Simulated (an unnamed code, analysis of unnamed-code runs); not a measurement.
## Migration in Al2HgS4 (Fd-3m): V_S hop (3.2 Å), charge +2

How high is the barrier when S changes place in Al2HgS4 (Fd-3m)? The case: V_S hop (3.2 Å), charge +2, in a cell of 56 host atoms with 1 S taken out.

Program: the unnamed code. Level of theory: plane-wave PAW DFT, PBEsol; nudged elastic band between two relaxed defect structures at fixed charge in a uniform background. Results are calculated unless marked as measured.

## 1. Starting point

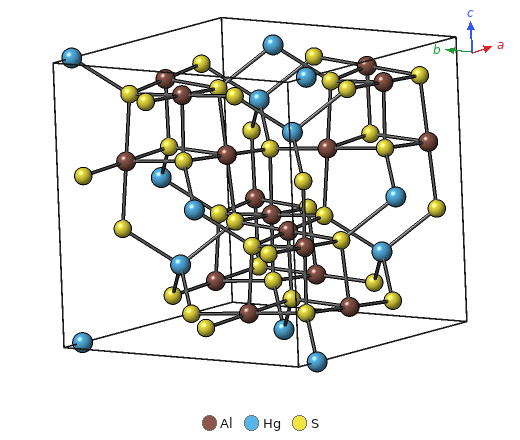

Start, viewed from a free direction; aluminium brown, mercury blue, sulfur yellow. Bonds to atoms that aren't drawn are left out. Some periodic images of atoms are drawn too.

The cell holds 55 atoms: 16 Al, 8 Hg and 31 S. Its edges and angles: a = 10.268 Å, b = 10.268 Å, c = 10.268 Å, α = 90.0°, β = 90.0°, γ = 90.0°. It derives from Al2HgS4 (space group Fd-3m). Nearest the centre at fractional (0.640, 0.750, 0.250): S48 at 1.60 Å, Al4 at 1.82 Å, Al16 at 1.82 Å, S55 at 2.77 Å, S44 at 2.77 Å, Al12 at 3.02 Å, Al8 at 3.02 Å, S38 at 3.27 Å. The cell carries charge +2.

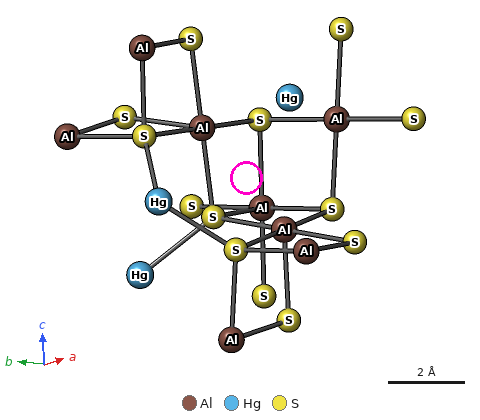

The atoms within 5 Å of the centre. A ring marks the middle of the ideal hop wherever no atom is near it. Bonds to atoms that aren't drawn are left out.

The cell's shortest repeat is 10.3 Å.

## 2. Relaxation of the start point, charge +2

A barrier is counted from a minimum, so both ends are relaxed first. Small random displacements break the symmetry of the ideal sites, so that the defect can distort if it gains by it. The charge of +2 is set by the electron count, and a uniform background keeps the cell neutral.

Contents of qp2.start/input.yaml:

```yaml
crystal:
  lattice:
    - [10.26848265, 0.0, 0.0]
    - [0.0, 10.26848265, 0.0]
    - [0.0, 0.0, 10.26848265]
  atoms:
    - { symbol: Al, position: [0.125, 0.375, 0.375] }
    - { symbol: Al, position: [0.125, 0.875, 0.875] }
    - { symbol: Al, position: [0.625, 0.375, 0.875] }
    - { symbol: Al, position: [0.625, 0.875, 0.375] }
    - { symbol: Al, position: [0.375, 0.125, 0.375] }
    - { symbol: Al, position: [0.375, 0.625, 0.875] }
    - { symbol: Al, position: [0.875, 0.125, 0.875] }
    - { symbol: Al, position: [0.875, 0.625, 0.375] }
    - { symbol: Al, position: [0.375, 0.375, 0.125] }
    - { symbol: Al, position: [0.375, 0.875, 0.625] }
    - { symbol: Al, position: [0.875, 0.375, 0.625] }
    - { symbol: Al, position: [0.875, 0.875, 0.125] }
    - { symbol: Al, position: [0.125, 0.125, 0.125] }
    - { symbol: Al, position: [0.125, 0.625, 0.625] }
    - { symbol: Al, position: [0.625, 0.125, 0.625] }
    - { symbol: Al, position: [0.625, 0.625, 0.125] }
    - { symbol: Hg, position: [0.25, 0.25, 0.75] }
    - { symbol: Hg, position: [0.25, 0.75, 0.25] }
    - { symbol: Hg, position: [0.75, 0.25, 0.25] }
    - { symbol: Hg, position: [0.75, 0.75, 0.75] }
    - { symbol: Hg, position: [0.0, 0.0, 0.5] }
    - { symbol: Hg, position: [0.0, 0.5, 0.0] }
    - { symbol: Hg, position: [0.5, 0.0, 0.0] }
    - { symbol: Hg, position: [0.5, 0.5, 0.5] }
    - { symbol: S, position: [0.38972274, 0.11027726, 0.61027726] }
    - { symbol: S, position: [0.38972274, 0.61027726, 0.11027726] }
    - { symbol: S, position: [0.88972274, 0.11027726, 0.11027726] }
    - { symbol: S, position: [0.88972274, 0.61027726, 0.61027726] }
    - { symbol: S, position: [0.11027726, 0.38972274, 0.61027726] }
    - { symbol: S, position: [0.11027726, 0.88972274, 0.11027726] }
    - { symbol: S, position: [0.61027726, 0.38972274, 0.11027726] }
    - { symbol: S, position: [0.61027726, 0.88972274, 0.61027726] }
    - { symbol: S, position: [0.11027726, 0.11027726, 0.88972274] }
    - { symbol: S, position: [0.11027726, 0.61027726, 0.38972274] }
    - { symbol: S, position: [0.61027726, 0.11027726, 0.38972274] }
    - { symbol: S, position: [0.61027726, 0.61027726, 0.88972274] }
    - { symbol: S, position: [0.38972274, 0.38972274, 0.88972274] }
    - { symbol: S, position: [0.38972274, 0.88972274, 0.38972274] }
    - { symbol: S, position: [0.88972274, 0.38972274, 0.38972274] }
    - { symbol: S, position: [0.88972274, 0.88972274, 0.88972274] }
    - { symbol: S, position: [0.36027726, 0.13972274, 0.13972274] }
    - { symbol: S, position: [0.36027726, 0.63972274, 0.63972274] }
    - { symbol: S, position: [0.86027726, 0.13972274, 0.63972274] }
    - { symbol: S, position: [0.86027726, 0.63972274, 0.13972274] }
    - { symbol: S, position: [0.13972274, 0.36027726, 0.13972274] }
    - { symbol: S, position: [0.13972274, 0.86027726, 0.63972274] }
    - { symbol: S, position: [0.63972274, 0.36027726, 0.63972274] }
    - { symbol: S, position: [0.63972274, 0.86027726, 0.13972274] }
    - { symbol: S, position: [0.13972274, 0.13972274, 0.36027726] }
    - { symbol: S, position: [0.13972274, 0.63972274, 0.86027726] }
    - { symbol: S, position: [0.63972274, 0.13972274, 0.86027726] }
    - { symbol: S, position: [0.36027726, 0.36027726, 0.36027726] }
    - { symbol: S, position: [0.36027726, 0.86027726, 0.86027726] }
    - { symbol: S, position: [0.86027726, 0.36027726, 0.86027726] }
    - { symbol: S, position: [0.86027726, 0.86027726, 0.36027726] }
total_charge: 2
basis:
  ecutwfc: 420
  xc_grid: 2
hamiltonian:
  xc: pbesol
kpoints:
  mp_grid: { grid: [1, 1, 1] }
scf:
  occupations: { method: fixed }
  max_iter: 80
output:
  forces: true
relax:
  f_tol: 0.02
  max_steps: 70
  random_displacement: { amplitude: 0.03, seed: 3227 }
```

Started as:

```
$ dft run input.yaml --threads 4 --pin off --max-ram 7536MiB --backend cpu --events-out ev --progress --plain --runs-dir out
```

Numbers of over 12 decimals in the logs are rounded to 6 here.

The log of the run:

```text
[... repeated set-up lines and file paths are left out, and long positions are rounded to six places ...]
The last accepted step is kept in <dir> (removed where the run ends without a failure and the disk answers)
Engine: dft, x86_64-unknown-linux-gnu
Pseudopotentials: kind: paw
Pseudopotential: Al, paw, valence charge 3, recommended cutoff 420 eV (normal), Al.paw
Pseudopotential: Hg, paw, valence charge 20, recommended cutoff 420 eV (normal), Hg.paw
Pseudopotential: S, paw, valence charge 6, recommended cutoff 420 eV (normal), S.paw
Functional definition: PBEsol
  exchange = pbesol_x
  correlation = pbesol_c
Crystal: 55 atoms, lattice volume = 1082.727 Å³
Basis set: ecut = 420 eV, 21247 PW (Γ), exchange–correlation on 144×144×144 points (8 copies of the dense FFT grid, shifted against one another)
Bands: 251, of which v1, the nominal top of the filled ones, is band 196 counted from 1 (195 counted from 0)
Symmetry: 1 space group operations
k-points: 1
Non-local potential: Al, projectors of the file, l = 0: 2, l = 1: 2, l = 2: 1
Non-local potential: Hg, projectors of the file, l = 0: 3, l = 1: 2, l = 2: 2, l = 3: 1
Non-local potential: S, projectors of the file, l = 0: 2, l = 1: 2, l = 2: 2
PAW form: soft (Blöchl's): semilocal exchange-correlation on the pseudo side does not see the compensation charge
PAW frozen core: Al, regenerated for the run's functional, and the local potential with it (the file was generated under x = pbe(κ = 0.804, μ = 0.219515), c = pbe(β = 0.066725))
PAW frozen core: Hg, regenerated for the run's functional, and the local potential with it (the file was generated under x = pbe(κ = 0.804, μ = 0.219515), c = pbe(β = 0.066725))
PAW frozen core: S, regenerated for the run's functional, and the local potential with it (the file was generated under x = pbe(κ = 0.804, μ = 0.219515), c = pbe(β = 0.066725))
PAW one-centre angular grid: Al, 110 points (default); XC on 64 Gauss nodes
PAW one-centre angular grid: Hg, 590 points (default); XC on 64 Gauss nodes
PAW one-centre angular grid: S, 110 points (default); XC on 64 Gauss nodes
Initial density: superposition of atomic densities (neutral atoms scaled as one to the charged cell's electrons: chi_scale 0, normalization atom), corrected by the library's trained network
Initial wavefunctions: pseudopotential atomic-orbital guess
Functional: x = pbesol(κ = 0.804, μ = 0.123457), c = pbesol(β = 0.046)
SCF iter   1: F=—  HF=-145228.733450 eV  |F-HF|=—  |Δ(HF+E_count)|=         —  Δρ=1.25e-2  dr2=4.33e0  ethr=1.77e-3  ⟨swp⟩=5.0  Hψ=774  notcnv=0  defer=53
preconditioner: auto → Resta (q_TF=auto, 2.303 Å⁻¹)  ε∞=4.8  [insulator: Δε(μ)=0.595 eV  Ē_g=10.470 eV  n_scr=250 (ndim 8)  ℏωp=20.4 eV  f_vac=0.000  ε∞_Penn≈4.8]
SCF iter   2: F=—  HF=-145227.654316 eV  |F-HF|=—  |Δ(HF+E_count)|=    1.08e0  Δρ=3.15e-3  dr2=5.02e-1  ethr=1.10e-3  ⟨swp⟩=3.0  Hψ=399  notcnv=0  defer=53
SCF iter   3: F=—  HF=-145227.553233 eV  |F-HF|=—  |Δ(HF+E_count)|=   1.01e-1  Δρ=1.64e-3  dr2=7.94e-2  ethr=1.28e-4  ⟨swp⟩=3.0  Hψ=295  notcnv=0  defer=53
SCF iter   4: F=—  HF=-145227.541720 eV  |F-HF|=—  |Δ(HF+E_count)|=   1.15e-2  Δρ=4.16e-4  dr2=4.83e-3  ethr=2.03e-5  ⟨swp⟩=3.0  Hψ=386  notcnv=0  defer=53
SCF iter   5: F=—  HF=-145227.545210 eV  |F-HF|=—  |Δ(HF+E_count)|=   3.49e-3  Δρ=1.80e-4  dr2=4.61e-4  ethr=1.23e-6  ⟨swp⟩=2.0  Hψ=335  notcnv=0  defer=53
SCF iter   6: F=—  HF=-145227.545411 eV  |F-HF|=—  |Δ(HF+E_count)|=   2.00e-4  Δρ=3.99e-5  dr2=3.49e-5  ethr=1.17e-7  ⟨swp⟩=2.0  Hψ=383  notcnv=0  defer=53
SCF iter   7: F=-145227.545426 eV  HF=-145227.545427 eV  |F-HF|=7.82e-7  |Δ(HF+E_count)|=   1.58e-5  Δρ=1.39e-5  dr2=3.27e-6  ethr=2.55e-9  ⟨swp⟩=4.0  Hψ=780  notcnv=0
SCF 1 converged in 7 iterations: F = -145227.545426 eV  dr2 = 3.27e-6
  greatest PAW one-centre occupation: 1.000 electrons in one spin orbital (limit 2), on the Hg atom at site 16 (counted from 0), in its partial waves of l = 0
relax step   1: F+E_penalty+E_count = -145227.54542577 eV  Δ(F+E_penalty+E_count) = +0.000e0 eV  max|allowed force component| = 2.196e0 eV/Å  Δτ_max = 0.0000 Å  (7 SCF iters, dr2 threshold 1.00e-5 eV, accepted)
[... the SCF cycles and remarks between the steps are left out from here to the last step ...]
relax step   2: F+E_penalty+E_count = -145228.87796060 eV  Δ(F+E_penalty+E_count) = -1.333e0 eV  max|allowed force component| = 8.093e-1 eV/Å  Δτ_max = 0.1947 Å  (5 SCF iters, dr2 threshold 1.00e-4 eV, accepted)
relax step   3: F+E_penalty+E_count = -145229.25826300 eV  Δ(F+E_penalty+E_count) = -3.803e-1 eV  max|allowed force component| = 2.570e-1 eV/Å  Δτ_max = 0.1950 Å  (6 SCF iters, dr2 threshold 4.09e-5 eV, accepted)
relax step   4: F+E_penalty+E_count = -145229.36755659 eV  Δ(F+E_penalty+E_count) = -1.093e-1 eV  max|allowed force component| = 1.142e-1 eV/Å  Δτ_max = 0.1936 Å  (6 SCF iters, dr2 threshold 6.66e-6 eV, accepted)
relax step   5: F+E_penalty+E_count = -145229.38586309 eV  Δ(F+E_penalty+E_count) = -1.831e-2 eV  max|allowed force component| = 4.269e-2 eV/Å  Δτ_max = 0.0929 Å  (6 SCF iters, dr2 threshold 1.31e-6 eV, accepted)
relax step   6: F+E_penalty+E_count = -145229.38910054 eV  Δ(F+E_penalty+E_count) = -3.237e-3 eV  max|allowed force component| = 2.094e-2 eV/Å  Δτ_max = 0.0276 Å  (6 SCF iters, accepted)
SCF iter   1: F=—  HF=-145229.388483 eV  |F-HF|=—  |Δ(HF+E_count)|=         —  Δρ=4.73e-4  dr2=1.73e-3  ethr=4.17e-6  ⟨swp⟩=3.0  Hψ=495  notcnv=0  defer=53
SCF iter   2: F=—  HF=-145229.388178 eV  |F-HF|=—  |Δ(HF+E_count)|=   3.05e-4  Δρ=2.40e-4  dr2=3.68e-4  ethr=4.42e-7  ⟨swp⟩=2.0  Hψ=389  notcnv=0  defer=53
SCF iter   3: F=—  HF=-145229.388110 eV  |F-HF|=—  |Δ(HF+E_count)|=   6.75e-5  Δρ=3.90e-5  dr2=1.56e-5  ethr=9.39e-8  ⟨swp⟩=3.0  Hψ=375  notcnv=0  defer=50
SCF iter   4: F=—  HF=-145229.389950 eV  |F-HF|=—  |Δ(HF+E_count)|=   1.84e-3  Δρ=8.91e-6  dr2=1.25e-6  ethr=3.99e-9  ⟨swp⟩=2.0  Hψ=366  notcnv=0  defer=49
SCF iter   5: F=—  HF=-145229.389950 eV  |F-HF|=—  |Δ(HF+E_count)|=   5.43e-8  Δρ=2.80e-6  dr2=1.44e-7  ethr=3.18e-10  ⟨swp⟩=2.0  Hψ=390  notcnv=0  defer=49
SCF iter   6: F=-145229.389950 eV  HF=-145229.389950 eV  |F-HF|=1.97e-8  |Δ(HF+E_count)|=   1.15e-7  Δρ=9.17e-7  dr2=1.72e-8  ethr=2.55e-11  ⟨swp⟩=4.0  Hψ=764  notcnv=0
SCF 7 converged in 6 iterations: F = -145229.389950 eV  dr2 = 1.72e-8
relax step   7: F+E_penalty+E_count = -145229.38995017 eV  Δ(F+E_penalty+E_count) = -8.496e-4 eV  max|allowed force component| = 9.610e-3 eV/Å  Δτ_max = 0.0164 Å  (6 SCF iters, accepted)
SCF converged after 6 iterations
Free energy (F): -145229.389950 eV
Harris-Foulkes:  -145229.389950 eV  (|F-HF|=1.97e-8)
Internal energy: -145229.389950 eV  (E = F + TS)
E sigma→0 (E₀):  -145229.389950 eV
Fermi energy:    6.888678 eV
--- Per-component energies (eV) ---
  E_band       = -3903.678219
  E_kinetic    = 8536.188714
  E_local      = -34863.199111  (includes V_loc(G=0)·N_el)
  E_nonlocal   = 1638.605302
  E_hartree    = 14897.722281
  E_xc         = -5363.581121
  E_vxc        = -5273.384991  (∫ρ·V_xc dr)
  E_paw        = -103778.080797  (= ΣΔE_a)
  E_vpaw       = -3737.341188  (= ΣTr[D̂ρ^β])
  E_aug_tail   = 0.007288  (compensation charges beyond the density's cutoff)
  E_ewald      = -26301.908370
  E_core_change = 4.855863  (= ΣΔE_core)
  E_smearing   = -0.000000  (= −TS)
  E_closure    = 0.000000  (closes the sum)
  E_deformation_potential = 27.180795  (in the stress; not in F)
  Σ components = -145229.389950   (vs F -145229.389950, Δ=0.00e0)
--- Forces (eV/Å), atoms counted from 1 ---
  atom   1  Al     0.00246068    -0.00010324     0.00070518
  atom   2  Al    -0.00339681     0.00152487     0.00347464
  [... 1 atom left out ...]
  atom   4  Al    -0.00247606     0.00864264     0.00123942
  [... 3 atoms left out ...]
  atom   8  Al     0.00961008    -0.00263149     0.00248975
  [... 3 atoms left out ...]
  atom  12  Al     0.00348889     0.00398679    -0.00439219
  [... 3 atoms left out ...]
  atom  16  Al    -0.00276396    -0.00157648    -0.00897304
  [... 6 atoms left out ...]
  atom  23  Hg     0.00490978     0.00321778    -0.00341632
  [... 2 atoms left out ...]
  atom  26  S     -0.00334844     0.00092386    -0.00252435
  [... 11 atoms left out ...]
  atom  38  S     -0.00344339     0.00230378    -0.00153924
  [... 5 atoms left out ...]
  atom  44  S     -0.00530100    -0.00247433     0.00518879
  [... 3 atoms left out ...]
  atom  48  S     -0.00193673    -0.00477601     0.00488195
  [... 6 atoms left out ...]
  atom  55  S     -0.00506262    -0.00533788     0.00266304
  max |Σ_I F_I| component: 1.34e-5 eV/Å
--- Relaxed structure (7 steps of the walk, 7 accepted, 0 SCFs on fresh bases) ---
  F+E_penalty+E_count = -145229.38995017 eV   max|allowed force component| = 9.610e-3 eV/Å
  atoms:
    - { symbol: Al, position: [0.125875, 0.372911, 0.374128] }
    - { symbol: Al, position: [0.123541, 0.874233, 0.876368] }
    [... 1 atom left out ...]
    - { symbol: Al, position: [0.624002, 0.908013, 0.375937] }
    [... 3 atoms left out ...]
    - { symbol: Al, position: [0.907724, 0.624281, 0.375908] }
    [... 3 atoms left out ...]
    - { symbol: Al, position: [0.870398, 0.870668, 0.129522] }
    [... 3 atoms left out ...]
    - { symbol: Al, position: [0.624023, 0.624267, 0.092179] }
    [... 6 atoms left out ...]
    - { symbol: Hg, position: [0.500395, -0.001879, 0.002075] }
    [... 2 atoms left out ...]
    - { symbol: S, position: [0.392939, 0.609720, 0.108717] }
    [... 11 atoms left out ...]
    - { symbol: S, position: [0.392925, 0.891470, 0.390476] }
    [... 5 atoms left out ...]
    - { symbol: S, position: [0.851034, 0.633227, 0.148888] }
    [... 3 atoms left out ...]
    - { symbol: S, position: [0.632952, 0.851280, 0.148912] }
    [... 6 atoms left out ...]
    - { symbol: S, position: [0.851016, 0.851295, 0.366959] }
```

The job ended after 18 s (4 threads of Intel Xeon 6975P-C (Granite Rapids), shared host; peak memory 1.2 GiB).

The steps of the relaxation:

```csv
step,energy less that of the first step (eV),largest force component (eV/Å)
1,0.0000,2.1961
2,-1.3325,0.8093
3,-1.7128,0.2570
4,-1.8221,0.1142
5,-1.8404,0.0427
6,-1.8437,0.0209
7,-1.8445,0.0096
```

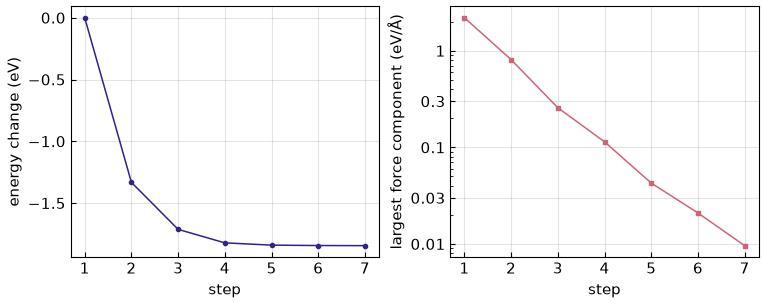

Energy and largest force along the relaxation.

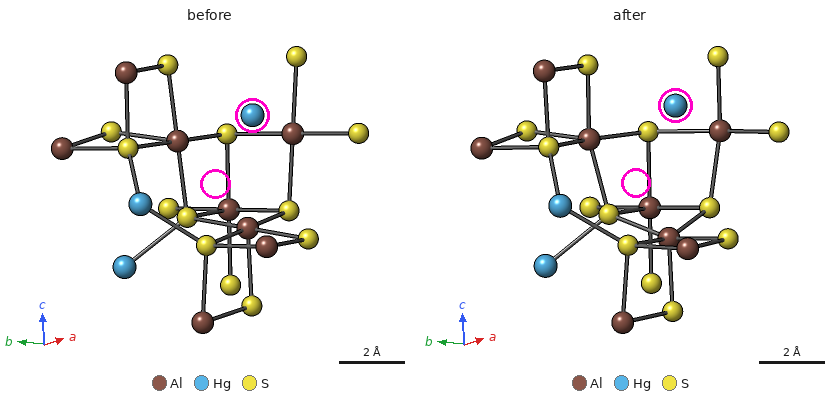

Before and after: the atoms that start within 5 Å of the centre. Hg24, which moves most, is ringed if it is among them. A ring with no atom in it marks the middle of the ideal hop. Bonds to atoms that aren't drawn are left out.

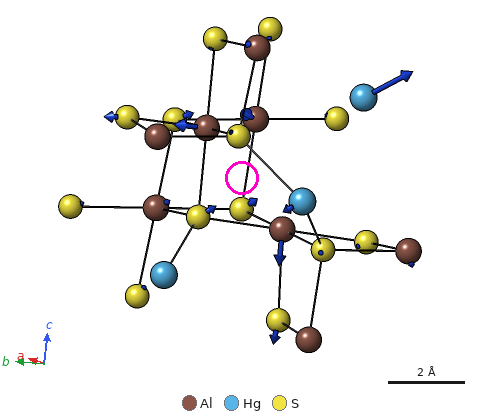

Displacements in the relaxation from the typed sites near the centre, exaggerated, the mean shift taken out; the longest in the cell stands for 0.62 Å. A ring marks the middle of the ideal hop wherever no atom is near it. Bonds to atoms that aren't drawn are left out.

The atoms that moved most (Å, from the sites as typed, ahead of the random displacement, the mean shift of all atoms taken out):

```csv
atom,dx,dy,dz,length
Hg24,-0.356,-0.356,0.356,0.616
Al4,-0.010,0.336,0.010,0.337
Al16,-0.010,-0.010,-0.336,0.337
Al8,0.336,-0.010,0.010,0.337
S35,0.012,0.191,-0.012,0.192
S36,0.012,0.012,-0.191,0.192
S34,0.191,0.012,-0.012,0.192
Hg19,0.093,0.089,-0.093,0.159
```

Neighbours of S48 at the end:

```csv
atom,distance (Å)
Al16,2.405
Al4,2.405
Al12,2.454
Hg23,2.530
S55,3.167
S44,3.167
S26,3.521
S38,3.521
```

Numbers from this step:

```yaml
free_energy: -145229.3900 eV
largest_move_from_the_ideal_geometry_of_this_structure_a_common_shift_of_the_far_atoms_taken_out: 0.6197 Å
```

The relaxation gained 1.845 eV and ended with a largest force component of 0.0096 eV/Å.

(Continued in part 2 of 4.)

[Logs are printed without paths, hosts, clocks, repeated set-up lines and the standing remarks that a program may print on its own settings, such as how far it seeks lower states.]

[Hosts, paths, dates, database ids (printed as entryN), source tags and the programs' standing remarks are cut or masked in the printed files.]
